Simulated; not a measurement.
# TiO2: Ga on a Ti site, part 2 of 3

Aim: put Ga on a Ti site into a supercell of TiO2, relax it, and see where its spin, its levels and any extra charge sit.

DFT PBE, scalar-relativistic, plane waves, PAW.

**4. The neutral defect**

Contents of input.yaml:

```yaml
crystal:
  lattice:
    - [-4.5922, -4.5922, 2.9574]
    - [-4.5922, 4.5922, 2.9574]
    - [-9.1844, 0.0, -5.9148]
  atoms:
    - { symbol: Ga, position: [-0.0006549888, 0.0011304453, -0.0001304431], spin: 0.2 }
    - { symbol: Ti, position: [0.2564645215, 0.2613663906, 0.7495903174] }
    - { symbol: Ti, position: [0.5056538529, 0.498106291, 0.0011872075] }
    - { symbol: Ti, position: [0.4921690014, 0.4959085523, 0.4982906933] }
    - { symbol: Ti, position: [0.7474020893, 0.7369982039, 0.2439826229] }
    - { symbol: Ti, position: [0.7505505594, 0.7495559644, 0.7514711123] }
    - { symbol: Ti, position: [0.0018447722, -0.0017719032, 0.5002959941] }
    - { symbol: Ti, position: [0.2553084154, 0.2505810526, 0.2520939649] }
    - { symbol: Ti, position: [0.0074567263, 0.4945487977, 5.5489e-06] }
    - { symbol: Ti, position: [0.2447726816, 0.764217969, 0.755616979] }
    - { symbol: Ti, position: [0.5045311545, -0.0117486418, 0.4989461743] }
    - { symbol: Ti, position: [0.4979031015, 0.002119961, -0.0008036065] }
    - { symbol: Ti, position: [0.7595197661, 0.2463426414, 0.7522272597] }
    - { symbol: Ti, position: [0.7573796491, 0.2350827153, 0.2463774029] }
    - { symbol: Ti, position: [-0.0094200359, 0.5004741316, 0.4993760781] }
    - { symbol: Ti, position: [0.2431474441, 0.7534265578, 0.2478044985] }
    - { symbol: O, position: [0.7696662399, 0.0765764999, 0.9246308818], spin: 0.2 }
    - { symbol: O, position: [0.0216563858, 0.3271210149, 0.6740957861] }
    - { symbol: O, position: [0.2726221619, 0.5772938577, 0.9240611343] }
    - { symbol: O, position: [0.2708949383, 0.5766693612, 0.4235752052] }
    - { symbol: O, position: [0.5199989316, 0.8253770125, 0.1747053135] }
    - { symbol: O, position: [0.5226809041, 0.8262241934, 0.6741725916] }
    - { symbol: O, position: [0.7718564126, 0.0753336069, 0.4255123499] }
    - { symbol: O, position: [0.0220626063, 0.324242306, 0.1749097927] }
    - { symbol: O, position: [0.1756818558, 0.9797584109, 0.8234950928], spin: 0.2 }
    - { symbol: O, position: [0.4228209283, 0.228510259, 0.5770872126] }
    - { symbol: O, position: [0.6735207294, 0.4788368661, 0.8265466096] }
    - { symbol: O, position: [0.6732513169, 0.4763955863, 0.3268784311] }
    - { symbol: O, position: [0.9236865567, 0.7237801396, 0.0771342559], spin: 0.2 }
    - { symbol: O, position: [0.9240241334, 0.7281769827, 0.5765576051] }
    - { symbol: O, position: [0.1729137174, 0.9785202371, 0.3266755664] }
    - { symbol: O, position: [0.4229172355, 0.2287145528, 0.0770948612] }
    - { symbol: O, position: [0.9770992745, 0.6760542484, 0.8262921564] }
    - { symbol: O, position: [0.2272177007, 0.9251915076, 0.5755279541] }
    - { symbol: O, position: [0.4761835938, 0.1748840198, 0.3271645462] }
    - { symbol: O, position: [0.4772828817, 0.1749110078, 0.8272057548] }
    - { symbol: O, position: [0.7276856063, 0.4243836926, 0.5769484112] }
    - { symbol: O, position: [0.7272001432, 0.4230583374, 0.0766896333] }
    - { symbol: O, position: [0.9759330565, 0.6748141438, 0.3263783372] }
    - { symbol: O, position: [0.2282528264, 0.9249596849, 0.0766087481], spin: 0.2 }
    - { symbol: O, position: [0.0755486212, 0.2770863518, 0.9231416496], spin: 0.2 }
    - { symbol: O, position: [0.3262613338, 0.5236850327, 0.6731708199] }
    - { symbol: O, position: [0.5755523133, 0.7718137159, 0.9245892373] }
    - { symbol: O, position: [0.5755438812, 0.7729587193, 0.4237414775] }
    - { symbol: O, position: [0.8222041099, 0.0204986097, 0.1774614785], spin: 0.2 }
    - { symbol: O, position: [0.825295214, 0.022257341, 0.6744458377] }
    - { symbol: O, position: [0.0745362688, 0.2728633476, 0.4242852873] }
    - { symbol: O, position: [0.3245471343, 0.5224991758, 0.1742712833] }
magnetization:
  spin_polarized: true
basis:
  ecutwfc: 420
  fft_grid_basis: typed
kpoints:
  mp_grid: { grid: [2, 2, 1] }
hamiltonian:
  xc: pbe
  pseudopotentials: { kind: paw }
scf:
  occupations: { method: gaussian, width: 0.05 }
output:
  forces: true
  stress: false
  eigenvalues: true
  bader: true
  write_density: true
  volumetric_format: npy
  populations: true
```

Command:

```
> dft run input.yaml --threads 4 --pin off --max-ram 10240MiB --backend cpu --events-out ev --progress --plain --runs-dir out
```

What it wrote:

```text
Warning: RAYON_NUM_THREADS=4 ignored (pool sized by the plan → 4); use --threads N
[... 10 set-up lines as earlier in the session ...]
Crystal: 48 atoms, lattice volume = 498.932 Å³
Basis set: ecut = 420 eV, 9765 PW (Γ), exchange–correlation on 96×96×150 points (8 copies of the dense FFT grid, shifted against one another)
Bands: 242, of which v1, the nominal top of the filled ones, is band 193 counted from 1 (192 counted from 0)
[... 2 set-up lines as earlier in the session ...]
Magnetic group: BNS 1.1 (UNI 1), of the structure as read, at distance tolerance 7.9e-5 Å
k-points: 4
[... 7 set-up lines as earlier in the session ...]
Initial density: superposition of atomic densities (chi_scale 0.1, normalization cell, long waves kept (reshape's long-wave potential 0.01 eV rms))
Starting moments: Σ|m| = 1.4 μB on 7 of 48 sites
[... 2 set-up lines as earlier in the session ...]
SCF iter   1: F=—  HF=-59488.982451 eV  |F-HF|=—  |Δ(HF+E_count)|=         —  Δρ=3.67e-2 (↑3.67e-2 ↓3.63e-2)  dr2=3.19e1  dr2_m=6.77e-2  M=0.693 μB ∫|m|=0.892 μB  β_m=0.30  ethr=3.10e-3  ⟨swp⟩=4.8  Hψ=7025  notcnv=0  defer=10
Mixer restart at iter 1: flushing history
preconditioner: auto → Kerker (q_TF=auto, 2.613 Å⁻¹)  [metal: Δε(μ)=0.023 eV  Ē_g=9.932 eV  σ=0.050 eV  W_gap=0.26  n_scr=140 (ndim 8)  ℏωp=27.1 eV  f_vac=0.000  D(μ)=7.09/eV (n_scr^D=32)]
spin=Collinear: Kerker preconditioning applied to the charge; magnetization (m = ρ↑ − ρ↓) channel mixes plain (no charge-response kernel on spin).
SCF iter   2: F=—  HF=-59487.420492 eV  |F-HF|=—  |Δ(HF+E_count)|=    1.56e0  Δρ=2.36e-2 (↑2.33e-2 ↓2.36e-2)  dr2=1.30e1  dr2_m=4.97e-2  M=0.461 μB ∫|m|=0.652 μB  β_m=0.49  ethr=3.10e-3  ⟨swp⟩=3.0  Hψ=3251  notcnv=0  defer=340
SCF iter   3: F=—  HF=-59493.621274 eV  |F-HF|=—  |Δ(HF+E_count)|=    6.20e0  Δρ=1.29e-2 (↑1.10e-2 ↓1.29e-2)  dr2=2.71e0  dr2_m=2.70e-2  M=0.223 μB ∫|m|=0.363 μB  β_m=0.65  ethr=3.10e-3  ⟨swp⟩=2.0  Hψ=2756  notcnv=0  defer=340
SCF iter   4: F=—  HF=-59495.969402 eV  |F-HF|=—  |Δ(HF+E_count)|=    2.35e0  Δρ=7.46e-3 (↑7.21e-3 ↓7.46e-3)  dr2=1.07e0  dr2_m=4.17e-3  M=0.113 μB ∫|m|=0.200 μB  β_m=0.64  ethr=7.03e-4  ⟨swp⟩=2.5  Hψ=3347  notcnv=0  defer=345
SCF iter   5: F=—  HF=-59495.950656 eV  |F-HF|=—  |Δ(HF+E_count)|=   1.87e-2  Δρ=2.99e-3 (↑2.96e-3 ↓2.99e-3)  dr2=2.68e-1  dr2_m=8.36e-4  M=0.131 μB ∫|m|=0.195 μB  β_m=0.77  ethr=2.77e-4  ⟨swp⟩=2.0  Hψ=2731  notcnv=0  defer=345
SCF iter   6: F=—  HF=-59495.975455 eV  |F-HF|=—  |Δ(HF+E_count)|=   2.48e-2  Δρ=2.21e-3 (↑2.11e-3 ↓2.21e-3)  dr2=1.41e-1  dr2_m=4.96e-5  M=0.120 μB ∫|m|=0.165 μB  β_m=0.68  ethr=6.96e-5  ⟨swp⟩=2.0  Hψ=2921  notcnv=0  defer=345
SCF iter   7: F=—  HF=-59495.969933 eV  |F-HF|=—  |Δ(HF+E_count)|=   5.52e-3  Δρ=1.06e-3 (↑9.96e-4 ↓1.06e-3)  dr2=2.81e-2  dr2_m=3.55e-5  M=0.107 μB ∫|m|=0.148 μB  β_m=0.72  ethr=3.66e-5  ⟨swp⟩=2.0  Hψ=3086  notcnv=0  defer=346
SCF iter   8: F=—  HF=-59495.973676 eV  |F-HF|=—  |Δ(HF+E_count)|=   3.74e-3  Δρ=4.84e-4 (↑4.46e-4 ↓4.84e-4)  dr2=5.20e-3  dr2_m=1.42e-5  M=0.102 μB ∫|m|=0.140 μB  β_m=0.73  ethr=7.30e-6  ⟨swp⟩=2.0  Hψ=2716  notcnv=0  defer=346
SCF iter   9: F=—  HF=-59495.973649 eV  |F-HF|=—  |Δ(HF+E_count)|=   2.74e-5  Δρ=2.42e-4 (↑2.42e-4 ↓2.29e-4)  dr2=1.48e-3  dr2_m=6.43e-6  M=0.091 μB ∫|m|=0.126 μB  β_m=0.68  ethr=1.35e-6  ⟨swp⟩=2.0  Hψ=2996  notcnv=0  defer=346
[... 4 lines left out ...]
SCF iter  14: F=—  HF=-59495.973975 eV  |F-HF|=—  |Δ(HF+E_count)|=   3.41e-6  Δρ=3.84e-5 (↑3.84e-5 ↓2.47e-5)  dr2=1.34e-5  dr2_m=2.01e-6  M=0.058 μB ∫|m|=0.080 μB  β_m=0.74  ethr=1.17e-8  ⟨swp⟩=2.0  Hψ=2775  notcnv=0  defer=346
SCF iter  15: F=—  HF=-59495.973976 eV  |F-HF|=—  |Δ(HF+E_count)|=   6.79e-7  Δρ=2.33e-5 (↑1.92e-5 ↓2.33e-5)  dr2=2.26e-6  dr2_m=1.63e-6  M=0.053 μB ∫|m|=0.072 μB  β_m=0.87  ethr=3.49e-9  ⟨swp⟩=2.0  Hψ=2888  notcnv=0  defer=346
SCF iter  16: F=—  HF=-59495.973977 eV  |F-HF|=—  |Δ(HF+E_count)|=   1.25e-6  Δρ=1.88e-5 (↑1.88e-5 ↓1.83e-5)  dr2=8.41e-7  dr2_m=1.40e-6  M=0.049 μB ∫|m|=0.067 μB  β_m=0.94  ethr=5.86e-10  ⟨swp⟩=2.0  Hψ=2956  notcnv=0  defer=346
SCF iter  17: F=—  HF=-59495.973979 eV  |F-HF|=—  |Δ(HF+E_count)|=   1.27e-6  Δρ=1.81e-5 (↑1.81e-5 ↓1.60e-5)  dr2=7.36e-7  dr2_m=1.16e-6  M=0.045 μB ∫|m|=0.061 μB  β_m=0.97  ethr=2.18e-10  ⟨swp⟩=2.0  Hψ=2998  notcnv=0  defer=346
SCF iter  18: F=—  HF=-59495.973981 eV  |F-HF|=—  |Δ(HF+E_count)|=   2.04e-6  Δρ=1.57e-5 (↑1.26e-5 ↓1.57e-5)  dr2=8.59e-7  dr2_m=7.39e-7  M=0.036 μB ∫|m|=0.049 μB  β_m=0.98  ethr=1.91e-10  ⟨swp⟩=2.0  Hψ=3072  notcnv=0  defer=346
SCF iter  19: F=—  HF=-59495.973982 eV  |F-HF|=—  |Δ(HF+E_count)|=   1.67e-6  Δρ=1.23e-5 (↑1.23e-5 ↓9.69e-6)  dr2=8.43e-7  dr2_m=3.98e-7  M=0.027 μB ∫|m|=0.037 μB  β_m=0.99  ethr=1.91e-10  ⟨swp⟩=2.4  Hψ=3377  notcnv=0  defer=346
SCF iter  20: F=—  HF=-59495.973984 eV  |F-HF|=—  |Δ(HF+E_count)|=   1.59e-6  Δρ=8.47e-6 (↑7.99e-6 ↓8.47e-6)  dr2=1.20e-6  dr2_m=9.35e-8  M=0.013 μB ∫|m|=0.018 μB  β_m=0.89  ethr=1.91e-10  ⟨swp⟩=3.0  Hψ=3116  notcnv=0  defer=346
SCF iter  21: F=—  HF=-59495.973984 eV  |F-HF|=—  |Δ(HF+E_count)|=   2.90e-7  Δρ=3.78e-6 (↑3.57e-6 ↓3.78e-6)  dr2=2.64e-7  dr2_m=1.32e-8  M=0.005 μB ∫|m|=0.007 μB  β_m=0.88  ethr=1.91e-10  ⟨swp⟩=2.0  Hψ=2998  notcnv=0  defer=346
SCF iter  22: F=—  HF=-59495.973984 eV  |F-HF|=—  |Δ(HF+E_count)|=   6.33e-8  Δρ=1.78e-6 (↑1.78e-6 ↓1.68e-6)  dr2=1.02e-7  dr2_m=1.31e-9  M=0.002 μB ∫|m|=0.002 μB  β_m=0.75  ethr=6.85e-11  ⟨swp⟩=2.0  Hψ=2998  notcnv=0  defer=346
SCF iter  23: F=-59495.973984 eV  HF=-59495.973984 eV  |F-HF|=2.12e-8  |Δ(HF+E_count)|=   1.19e-8  Δρ=9.01e-7 (↑8.42e-7 ↓9.01e-7)  dr2=3.19e-8  dr2_m=6.44e-11  M=0.000 μB ∫|m|=0.001 μB  ethr=2.60e-11  ⟨swp⟩=7.5  Hψ=7910  notcnv=0
SCF 1 converged in 23 iterations: F = -59495.973984 eV  dr2 = 3.19e-8
WARN: the starting moments were not kept: the SCF closed with an absolute magnetisation of 5.2e-4 μB, where they sum to 1.4 μB in size (7 sites). That is at most 0.1 of that sum. Measured as dr2_m measures the in/out step, that magnetisation stands 1.3e-8 eV from none, at or under the dr2_threshold of 1.0e-7 eV: it is no larger than a step whose dr2_m would equal this threshold. The system may hold no moment; this SCF shows only that its start led to no more than that. To try another start: raise the starting moments (crystal.atoms[].spin, magnetization.per_species, magnetization.initial_magnetization, or on a non-collinear deck that types none of these the spinor_matrix: blocks that start its atoms; where the total moment is fixed, keep their sum and leave initial_magnetization as it is; typed ones take the place of any that the run laid by itself, positive ones on a crystal's lanthanoids without a Hubbard term where scf.initial_density.shell_occupations: [] is typed) or, if the notice of its spin-set hold's release reads "site moments contracting" or "site moments show no strong build", lengthen the hold (scf.mixing.spin_hold: { on: { confirm: 4 } }). Each may lead to a state that holds a moment. A second SCF, from the converged charge density, with the starting moments and any scf.initial_density.shell_occupations laid on it anew, would have followed, and was not run: the deck does not ask for one (magnetization.retry_lost_moments is false, the default). To let it run, set magnetization.retry_lost_moments: true and run the deck again, where that key's refused combinations let it; where memory then withholds it, that run's warning says so.
SCF converged after 23 iterations
Magnetization: 0.0004 μB (192.5002 up, 192.4998 down)
Absolute magnetization: 0.0005 μB (∫|ρ↑−ρ↓|, with the PAW one-centre terms)
Spin contamination: 0.0000 ħ² per cell (⟨S²⟩ above its minimum at these occupations)
Per-site moments (μB) at R_I (Å): [(-2.1446741308063063e-7, 0.8150190423096666), (-2.435898726075557e-6, 0.77351741701083), (-2.243460281235575e-6, 0.7957896686942716), (-2.6828457524171742e-6, 0.7871445422736716), (-2.42085279634339e-6, 0.7746299013625971), (-3.0600916333959296e-6, 0.8022838567035013), (-3.4039685149687353e-6, 0.798909633281868), (-2.6039612422246833e-6, 0.7928399095136253), (-3.6038954173307385e-6, 0.7888447504765126), (-3.4217468292162654e-6, 0.7593746468855599), (-3.0320052166053586e-6, 0.7783360643103694), (-1.807932900969148e-6, 0.7953619391378807), (-2.440197989434527e-6, 0.7834976921355891), (-3.2620754031803163e-6, 0.7596923564026539), (-2.944845788226747e-6, 0.7809363267600976), (-2.3324623562572176e-6, 0.7868531174090975), (8.40485866407271e-6, 0.7860536785563214), (1.4797476793830423e-5, 0.7834976921355891), (1.1347035524934497e-5, 0.7931234421782127), (1.2641308311187291e-5, 0.7931723057476505), (9.015051077330847e-6, 0.7964290515845162), (9.481950440526696e-6, 0.7957894018477905), (1.552927266674939e-5, 0.8031746574398557), (1.6833654872462454e-5, 0.798398815235684), (1.7166425804542692e-5, 0.7593746468855599), (9.394536904499542e-6, 0.7871445422736716), (9.092281402656152e-6, 0.799426802178535), (9.28880125076501e-6, 0.7746299013625971), (1.6186970528354593e-5, 0.7749755503040571), (1.6828157929609235e-5, 0.8013578663734485), (1.2193324013322803e-5, 0.798909633281868), (7.157013802067463e-6, 0.8026661535567897), (2.156687127052736e-5, 0.8053502343371344), (1.631309212837572e-5, 0.8053211636470156), (9.709340235561607e-6, 0.7928399095136253), (7.877908986514874e-6, 0.7953619391378807), (1.1141721125335048e-5, 0.7809363267600976), (1.2121550060931241e-5, 0.7957896686942716), (1.3735419143960796e-5, 0.7949070613265591), (7.866300297006156e-6, 0.7868531174090975), (1.937501442597161e-5, 0.7888447504765126), (1.118817183721015e-5, 0.77351741701083), (7.673724276767675e-6, 0.8028098174320051), (1.2864244996181012e-5, 0.7783360643103694), (1.671779913422166e-5, 0.7596923564026539), (1.231184517187048e-5, 0.805673616378269), (1.5599844066321965e-5, 0.8051650653655724), (8.704209004345098e-6, 0.7988776975999823)]
Free energy (F): -59495.973984 eV
Harris-Foulkes:  -59495.973984 eV  (|F-HF|=2.12e-8)
Internal energy: -59495.953983 eV  (E = F + TS)
E sigma→0 (E₀):  -59495.963984 eV
Entropy (-TS):   -0.020001 eV (-0.417 meV/atom)
Fermi energy:    8.676201 eV
--- Per-component energies (eV) ---
  E_band       = -2970.783619
  E_kinetic    = 9823.279699
  E_local      = -25634.727859  (includes V_loc(G=0)·N_el)
  E_nonlocal   = 2005.446443
  E_hartree    = 9915.081931
  E_xc         = -3910.307345
  E_vxc        = -4924.798978  (∫ρ·V_xc dr)
  E_paw        = -22731.725443  (= ΣΔE_a)
  E_vpaw       = -4070.234300  (= ΣTr[D̂ρ^β])
  E_aug_tail   = 0.080045  (compensation charges beyond the density's cutoff)
  E_ewald      = -28963.081455
  E_smearing   = -0.020001  (= −TS)
  E_closure    = -0.000000  (closes the sum)
  Σ components = -59495.973984   (vs F -59495.973984, Δ=0.00e0)
--- Forces (eV/Å), atoms counted from 1 ---
  atom   1  Ga     0.00866367    -0.02478225    -0.03613511
  atom   2  Ti    -0.01206765    -0.00974765    -0.00179749
  atom   3  Ti    -0.00465987     0.00644601    -0.00174262
  atom   4  Ti     0.01073921     0.00704331     0.01818101
  atom   5  Ti    -0.00606357    -0.00658021     0.00978878
  atom   6  Ti    -0.00342607    -0.00058865    -0.01534228
  atom   7  Ti     0.00370798     0.00161542     0.00524908
  atom   8  Ti    -0.01010593    -0.00286533    -0.00772318
  atom   9  Ti    -0.00057545     0.02502110    -0.00128657
  atom  10  Ti    -0.00842552    -0.01784159    -0.00460050
  atom  11  Ti    -0.00265078     0.00012670     0.01096393
  atom  12  Ti     0.00337312     0.00441334    -0.01575775
  atom  13  Ti    -0.00596073     0.00098849    -0.01663816
  atom  14  Ti    -0.01011501     0.00077911    -0.00245354
  atom  15  Ti     0.00628448     0.00370112    -0.00893794
  atom  16  Ti     0.00379278    -0.00006671     0.00987420
  atom  17  O      0.01160247     0.00340793     0.01631644
  atom  18  O     -0.00403839    -0.00754154    -0.00604230
  atom  19  O     -0.00362986    -0.00102786     0.00077800
  atom  20  O      0.00011242    -0.00055393     0.00780150
  atom  21  O      0.01115080     0.00611500     0.00847930
  atom  22  O     -0.00612695    -0.00289892     0.00553840
  atom  23  O      0.00257674     0.00286111     0.00628638
  atom  24  O      0.00790423    -0.00137847     0.00220938
  atom  25  O     -0.01193611     0.01745745     0.00004659
  atom  26  O      0.00102199    -0.00088638    -0.00780599
  atom  27  O     -0.00579484     0.00175847     0.00668601
  atom  28  O      0.00042460    -0.00510037    -0.00673307
  atom  29  O      0.01191167     0.01347369     0.00112846
  atom  30  O     -0.00484054     0.00111191    -0.00028814
  atom  31  O     -0.00326743     0.00407063     0.00127079
  atom  32  O      0.00969349    -0.00968700     0.01121754
  atom  33  O      0.00886689     0.00962554     0.00245001
  atom  34  O     -0.00830803     0.00445119    -0.00642491
  atom  35  O     -0.00428024    -0.00732345    -0.00207340
  atom  36  O      0.01031244     0.00264154     0.00649973
  atom  37  O      0.00223249     0.00183617     0.01214245
  atom  38  O      0.00507037     0.00581185    -0.00058301
  atom  39  O      0.00004618    -0.00026788    -0.00314239
  atom  40  O     -0.00062244    -0.00535294     0.00156960
  atom  41  O      0.01219114    -0.00125379     0.00126469
  atom  42  O      0.01113049    -0.00904275     0.00395791
  atom  43  O      0.00422538    -0.00946443     0.00831006
  atom  44  O     -0.01023603    -0.00220268    -0.02417613
  atom  45  O     -0.00597923     0.00086565     0.00680953
  atom  46  O     -0.00531739     0.00126434     0.00778850
  atom  47  O     -0.00426737    -0.00134933     0.00027055
  atom  48  O     -0.00432931     0.00090091    -0.00320336
  max |Σ_I F_I| component: 1.61e-5 eV/Å
--- Band table (eV; the first three rows and the last of 8) ---
[... 4 lines left out ...]
--- Löwdin populations: 48 sites ---
  site symbol       q [e]    m [muB]
     0     Ga     12.0956    -0.0000
     1     Ti     10.6108    -0.0000
     2     Ti     10.6303    -0.0000
     3     Ti     10.6389    -0.0000
     4     Ti     10.6121    -0.0000
     5     Ti     10.6293    -0.0000
     6     Ti     10.6328    -0.0000
     7     Ti     10.6320    -0.0000
     8     Ti     10.6215    -0.0000
     9     Ti     10.6320    -0.0000
    10     Ti     10.6344    -0.0000
    11     Ti     10.6146    -0.0000
    12     Ti     10.6257    -0.0000
    13     Ti     10.6334    -0.0000
    14     Ti     10.6352    -0.0000
    15     Ti     10.6232    -0.0000
    16      O      6.6086     0.0000
    17      O      6.6296     0.0000
    18      O      6.6344     0.0000
    19      O      6.6494     0.0000
    20      O      6.6378     0.0000
    21      O      6.6375     0.0000
    22      O      6.6369     0.0000
    23      O      6.6346     0.0000
    24      O      6.6124     0.0000
    25      O      6.6353     0.0000
    26      O      6.6339     0.0000
    27      O      6.6349     0.0000
    28      O      6.6224     0.0000
    29      O      6.6364     0.0000
    30      O      6.6372     0.0000
    31      O      6.6381     0.0000
    32      O      6.6344     0.0000
    33      O      6.6369     0.0000
    34      O      6.6398     0.0000
    35      O      6.6353     0.0000
    36      O      6.6405     0.0000
    37      O      6.6390     0.0000
    38      O      6.6321     0.0000
    39      O      6.6062     0.0000
    40      O      6.6265     0.0000
    41      O      6.6289     0.0000
    42      O      6.6353     0.0000
    43      O      6.6424     0.0000
    44      O      6.6101     0.0000
    45      O      6.6376     0.0000
    46      O      6.6366     0.0000
    47      O      6.6374     0.0000
  spilling = 0.003272 (of n_electrons = 385.000000)
--- Bader charges: 48 sites ---
  site symbol  charge [e]  shift [e]    m [muB]
     0     Ga      1.9618     0.0118     0.0000
     1     Ti      2.2836     0.0042     0.0000
     2     Ti      2.2825     0.0040     0.0000
     3     Ti      2.2752     0.0040     0.0000
     4     Ti      2.2828     0.0044     0.0000
     5     Ti      2.2842     0.0039     0.0000
     6     Ti      2.2843     0.0040     0.0000
     7     Ti      2.2834     0.0040     0.0000
     8     Ti      2.2819     0.0040     0.0000
     9     Ti      2.2734     0.0045     0.0000
    10     Ti      2.2800     0.0041     0.0000
    11     Ti      2.2849     0.0040     0.0000
    12     Ti      2.2784     0.0040     0.0000
    13     Ti      2.2739     0.0045     0.0000
    14     Ti      2.2802     0.0041     0.0000
    15     Ti      2.2841     0.0040     0.0000
    16      O     -1.1332     0.0037     0.0000
    17      O     -1.1238     0.0020     0.0000
    18      O     -1.1305     0.0020     0.0000
    19      O     -1.1361     0.0018     0.0000
    20      O     -1.1350     0.0020     0.0000
    21      O     -1.1317     0.0020     0.0000
    22      O     -1.1288     0.0019     0.0000
    23      O     -1.1282     0.0019     0.0000
    24      O     -1.1319     0.0042     0.0000
    25      O     -1.1222     0.0019     0.0000
    26      O     -1.1290     0.0019     0.0000
    27      O     -1.1272     0.0022     0.0000
    28      O     -1.1374     0.0037     0.0000
    29      O     -1.1287     0.0019     0.0000
    30      O     -1.1327     0.0019     0.0000
    31      O     -1.1362     0.0019     0.0000
    32      O     -1.1260     0.0018     0.0000
    33      O     -1.1289     0.0019     0.0000
    34      O     -1.1343     0.0019     0.0000
    35      O     -1.1327     0.0020     0.0000
    36      O     -1.1263     0.0019     0.0000
    37      O     -1.1341     0.0019     0.0000
    38      O     -1.1279     0.0020     0.0000
    39      O     -1.1300     0.0037     0.0000
    40      O     -1.1422     0.0037     0.0000
    41      O     -1.1171     0.0021     0.0000
    42      O     -1.1324     0.0019     0.0000
    43      O     -1.1296     0.0019     0.0000
    44      O     -1.1284     0.0041     0.0000
    45      O     -1.1325     0.0019     0.0000
    46      O     -1.1279     0.0019     0.0000
    47      O     -1.1319     0.0019     0.0000
  estimated error of the sums over rays = 6.1e-4 e
```

Run time: 3.8 min. Hardware: 4 threads of Intel Xeon Platinum 8259CL at 2.50GHz (Skylake/Cascade Lake), shared host; peak memory 2.7 GiB.

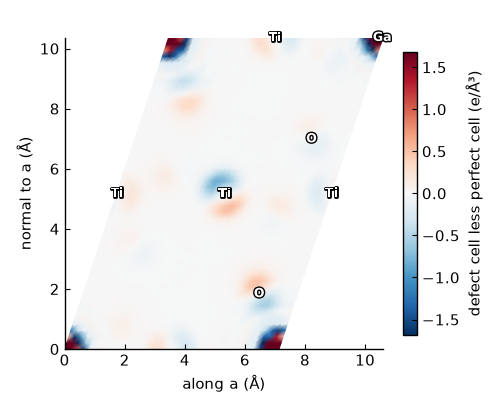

Density of the defect cell less that of the perfect one in a lattice plane of the grid's cell (edges 7.14 and 10.92 Å, at 0.002 of the third edge), which holds Ga and Ti and O; moved atoms show as pairs of gain and loss.

(Part 2 of 3 ends here.)
